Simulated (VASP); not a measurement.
# The band structure of LaS₂

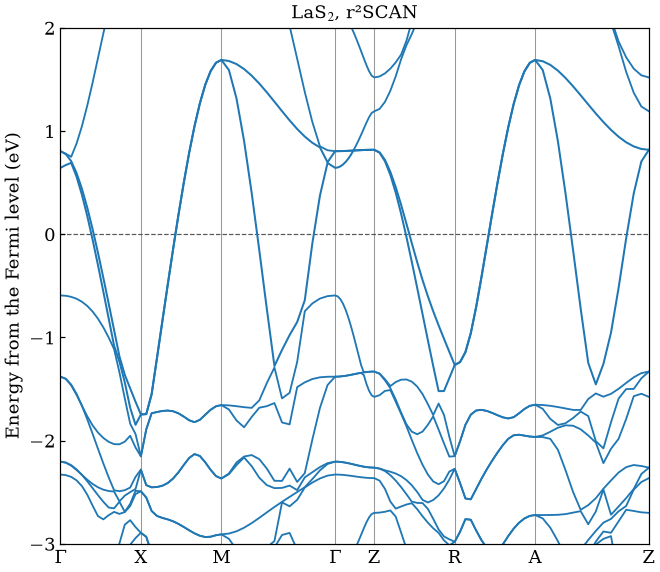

LaS₂ (space group P4/nmm, No. 129); a = 4.100 Å and c = 8.427 Å. These bands were calculated in VASP with the r²SCAN functional (8 × 8 × 4 k-points). Zero is the Fermi level.

Two bands cross the Fermi level on these lines, so there is no gap. The lowest of them runs from −1.85 eV between X and Γ (about 7 % of the way from X) to 1.69 eV at M and A. Another, higher up, runs from −1.75 eV at X to 1.69 eV at M and A. Whether LaS₂ takes this structure at room conditions isn't tested here.

Cost of the run (VASP, SCF and bands, r2SCAN, LaS2, 6 atoms, k-mesh 8×8×4, cutoff 400 eV): 4.8 min of wall time on 4 MPI ranks of Intel Xeon 6975P-C (Granite Rapids), shared host.
